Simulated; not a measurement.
# Single-point calculation of GaAs

The run: single-point calculation of GaAs (F-43m, 2 atoms in the cell). Method and program: DFT, LDA, plane waves, PAW, no spin polarisation.

The structure derives from an entry of the Crystallography Open Database. Some settings of this run were made unusual or wrong on purpose.

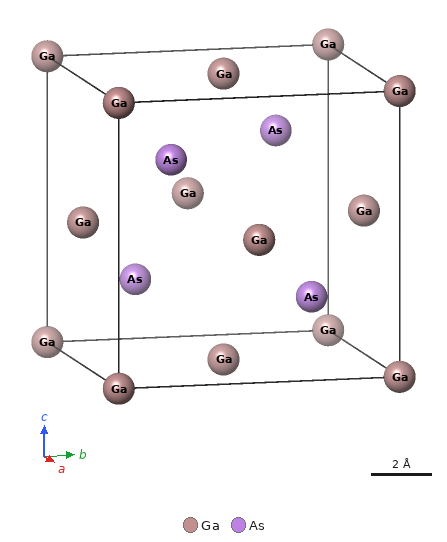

Figure 1. The input geometry (ball-and-stick view of the cell 4 times as large as that of the calculation, set on its symmetry axes, seen slightly off an axis).

**Input file**
```yaml
crystal:
  lattice:
    - [0.0, 4.85367261, 4.85367261]
    - [4.85367261, 0.0, 4.85367261]
    - [4.85367261, 4.85367261, 0.0]
  atoms:
    - { symbol: Ga, position: [0.0, 0.0, 0.0] }
    - { symbol: As, position: [0.75, 0.75, 0.75] }
basis:
  ecutwfc: 420
kpoints:
  mp_grid: { grid: [12, 12, 12] }
hamiltonian:
  xc: lda
scf:
  occupations: { method: fixed }
  max_iter: 60
output:
  forces: true
  eigenvalues: true
  stress: true
```

Command:
```bash
dft run input.yaml --threads 1 --pin off --max-ram 3072MiB --backend cpu --events-out ev --progress --plain --runs-dir out
```

**What the program printed**
```
Engine: dft, x86_64-unknown-linux-gnu
Pseudopotentials: kind: paw
Pseudopotential: Ga, paw, valence charge 13, recommended cutoff 420 eV (normal), Ga.paw
Pseudopotential: As, paw, valence charge 15, recommended cutoff 420 eV (normal), As.paw
Functional definition: SPW92
  exchange = slater_x
  correlation = pw_c
Crystal: 2 atoms, lattice volume = 228.687 Å³
Basis set: ecut = 420 eV, 4477 PW (Γ)
Bands: 18, of which v1, the nominal top of the filled ones, is band 14 counted from 1 (13 counted from 0)
Symmetry: 24 space group operations
Space group: F-43m (ITA 216), of the structure as read, at distance tolerance 6.1e-5 Å
k-points: 72 of 1728 (time reversal used)
Non-local potential: Ga, projectors of the file, l = 0: 2, l = 1: 2, l = 2: 3, l = 3: 1
Non-local potential: As, projectors of the file, l = 0: 2, l = 1: 2, l = 2: 3, l = 3: 1
PAW form: soft (Blöchl's): semilocal exchange-correlation on the pseudo side does not see the compensation charge
PAW frozen core: Ga, regenerated for the run's functional, and the local potential with it (the file was generated under x = pbe(κ = 0.804, μ = 0.2195149727645171), c = pbe(β = 0.06672455060314922))
PAW frozen core: As, regenerated for the run's functional, and the local potential with it (the file was generated under x = pbe(κ = 0.804, μ = 0.2195149727645171), c = pbe(β = 0.06672455060314922))
PAW one-centre angular grid: Ga, 590 points (default); XC on 64 Gauss nodes
PAW one-centre angular grid: As, 590 points (default); XC on 64 Gauss nodes
Initial density: superposition of atomic densities (neutral atoms: chi_scale 0, normalization atom), corrected by the library's trained network
Initial wavefunctions: pseudopotential atomic-orbital guess
Functional: x = slater, c = lda
SCF iter   1: F=—  HF=-8474.627889 eV  |F-HF|=—  |Δ(HF+E_count)|=         —  Δρ=1.71e-3  dr2=1.09e-2  ethr=1.77e-3  ⟨swp⟩=5.0  Hψ=4844  notcnv=0  defer=34
preconditioner: auto → Resta (q_TF=auto, 1.923 Å⁻¹)  ε∞=2.9  [insulator: Δε(μ)=0.000 eV  Ē_g=5.016 eV  n_scr=26 (ndim 8)  ℏωp=6.9 eV  f_vac=0.498  ε∞_Penn≈2.9  vacuum switching on, ρ_ref=1.8e-3 e/Å³]
SCF iter   2: F=—  HF=-8474.631261 eV  |F-HF|=—  |Δ(HF+E_count)|=   3.37e-3  Δρ=1.18e-3  dr2=7.93e-3  ethr=3.89e-5  ⟨swp⟩=2.5  Hψ=2705  notcnv=0  defer=142
SCF iter   3: F=—  HF=-8474.632740 eV  |F-HF|=—  |Δ(HF+E_count)|=   1.48e-3  Δρ=6.34e-4  dr2=1.75e-3  ethr=2.83e-5  ⟨swp⟩=2.0  Hψ=1586  notcnv=0  defer=143
SCF iter   4: F=—  HF=-8474.633447 eV  |F-HF|=—  |Δ(HF+E_count)|=   7.07e-4  Δρ=1.75e-4  dr2=1.39e-4  ethr=6.24e-6  ⟨swp⟩=3.0  Hψ=2450  notcnv=0  defer=142
SCF iter   5: F=—  HF=-8474.633504 eV  |F-HF|=—  |Δ(HF+E_count)|=   5.74e-5  Δρ=1.14e-4  dr2=6.91e-5  ethr=4.95e-7  ⟨swp⟩=2.0  Hψ=2311  notcnv=0  defer=94
SCF iter   6: F=—  HF=-8474.633524 eV  |F-HF|=—  |Δ(HF+E_count)|=   1.96e-5  Δρ=6.11e-5  dr2=3.39e-5  ethr=2.47e-7  ⟨swp⟩=2.0  Hψ=1461  notcnv=0
SCF iter   7: F=—  HF=-8474.633519 eV  |F-HF|=—  |Δ(HF+E_count)|=   4.35e-6  Δρ=2.72e-5  dr2=7.86e-6  ethr=1.21e-7  ⟨swp⟩=1.0  Hψ=1296  notcnv=0
SCF iter   8: F=-8474.633518 eV  HF=-8474.633518 eV  |F-HF|=5.18e-8  |Δ(HF+E_count)|=   1.51e-6  Δρ=2.83e-6  dr2=6.44e-8  ethr=3.57e-10  ⟨swp⟩=5.0  Hψ=6542  notcnv=0
WARN: a fill by count may have filled part of one level: at k-index 0 the highest filled band, -2.177769 eV, and the lowest empty band, -2.177769 eV, stand 1.332e-15 eV apart, within the solve's uncertainty, 3.162e-4 eV. If they are one level, whatever splits it, however little, can move the result. A smearing (`scf.occupations.method` with a `width`) well over the split that the run's distortions make, where the deck can take one, can fill the level evenly. On an open shell (a free atom, a radical) an even fill, a smearing's or one that the run's symmetry operations hold, can lie tenths of an eV above a state that splits the level, and an energy difference taken against it is then off by as much. To look for that state on an open shell, re-run with `crystal.symmetry.detect: false`, without `crystal.symmetry.time_reversal: true` (on a non-collinear deck from a starting moment too), where the deck allows it, and compare the energies; that run can end on one of several states, or fail to converge. If the gap is true, a tighter SCF threshold (`scf.convergence.dr2_threshold`, or `saddle.dr2_threshold`, `phonons.dr2_threshold` by `fd` or `hamiltonian.hubbard.lr.dr2_threshold` where that key governs the SCF) lowers that uncertainty; where it stays it is the eigensolver's: a larger `scf.n_extra_bands` or, on support functions, `scf.eigensolver.kind: davidson` lowers it. See `scf.occupations.method`, Limitations, in the input reference
SCF 1 converged in 8 iterations: F = -8474.633518 eV  dr2 = 6.44e-8
  greatest PAW one-centre occupation: 0.999 electrons in one spin orbital (limit 2), on the As atom at site 1 (counted from 0), in its partial waves of l = 2
SCF converged after 8 iterations
Free energy (F): -8474.633518 eV
Harris-Foulkes:  -8474.633518 eV  (|F-HF|=5.18e-8)
Internal energy: -8474.633518 eV  (E = F + TS)
E sigma→0 (E₀):  -8474.633518 eV
Fermi energy:    -2.177769 eV
--- Per-component energies (eV) ---
  E_band       = -600.425372
  E_kinetic    = 209.070750
  E_local      = -5881.383689  (includes V_loc(G=0)·N_el)
  E_nonlocal   = -244.475401
  E_hartree    = 2808.808628
  E_xc         = -140.081696
  E_vxc        = -127.615084  (∫ρ·V_xc dr)
  E_paw        = -3658.597118  (= ΣΔE_a)
  E_vpaw       = -173.645687  (= ΣTr[D̂ρ^β])
  E_aug_tail   = -0.000124  (compensation charges beyond the density's cutoff)
  E_ewald      = -1571.778580
  E_core_change = 3.803710  (= ΣΔE_core)
  E_smearing   = -0.000000  (= −TS)
  E_closure    = -0.000000  (closes the sum)
  Σ components = -8474.633518   (vs F -8474.633518, Δ=0.00e0)
--- Forces (eV/Å), atoms counted from 1 ---
  atom   1  Ga     0.00000000    -0.00000000     0.00000000
  atom   2  As    -0.00000000     0.00000000    -0.00000000
  max |Σ_I F_I| component: 2.26e-17 eV/Å
--- Stress (GPa, compression-positive) ---
       -2.016022      -0.000000      -0.000000
        0.000000      -2.016022       0.000000
       -0.000000       0.000000      -2.016022
  P = ⅓ Tr σ = -2.0160 GPa (-20.160 kbar)
--- Band table (eV; the first three rows and the last of 72) ---
  k-point 0: bands = ["-37.3897", "-37.3897", "-37.3895", "-37.3895", "-37.3895", "-17.9822", "-17.9822", "-17.9816", "-17.9816", "-17.9816", "-11.2739", "-7.3234", "-2.1778", "-2.1778", "-2.1778", "-0.4047", "-0.4047", "-0.4047"]
  k-point 1: bands = ["-37.3897", "-37.3897", "-37.3895", "-37.3895", "-37.3895", "-17.9822", "-17.9822", "-17.9816", "-17.9816", "-17.9816", "-11.2730", "-7.3258", "-2.1855", "-2.1852", "-2.1852", "-0.4243", "-0.3923", "-0.3923"]
  k-point 2: bands = ["-37.3897", "-37.3897", "-37.3895", "-37.3895", "-37.3895", "-17.9822", "-17.9822", "-17.9816", "-17.9816", "-17.9816", "-11.2707", "-7.3325", "-2.2094", "-2.2050", "-2.2050", "-0.4575", "-0.3594", "-0.3594"]
  k-point 71: bands = ["-37.3897", "-37.3897", "-37.3895", "-37.3895", "-37.3895", "-17.9822", "-17.9822", "-17.9816", "-17.9816", "-17.9816", "-11.2571", "-7.3710", "-2.4718", "-2.4398", "-2.0131", "-0.6496", "-0.1668", "0.0002"]
```

**What the run reported**

- outcome: converged
- space group (tolerance 0.01 Å): F-43m (216)
- electrons treated: 28
- free energy: −8474.6335 eV
- Fermi energy: −2.178 eV
- gap on the k-point mesh: none (metallic)
- pressure: −2.02 GPa
- largest force (length of the vector): under 0.001 eV/Å
- hardware: 1 thread of Intel Xeon (Granite Rapids), 32 GiB of memory available, shared host
- wall time: 22 s
- peak memory: 0.6 GiB

**Diagnosis**

This input holds a deliberate fault: a lattice typed in bohr (`crystal.lattice`). Numbers in bohr are read as ångström, so the cell is 1.89 times too large and the atoms hardly bond. The run converged all the same; its numbers are those of the faulty input and shouldn't be used. Notes on the run: filled and empty bands overlap.
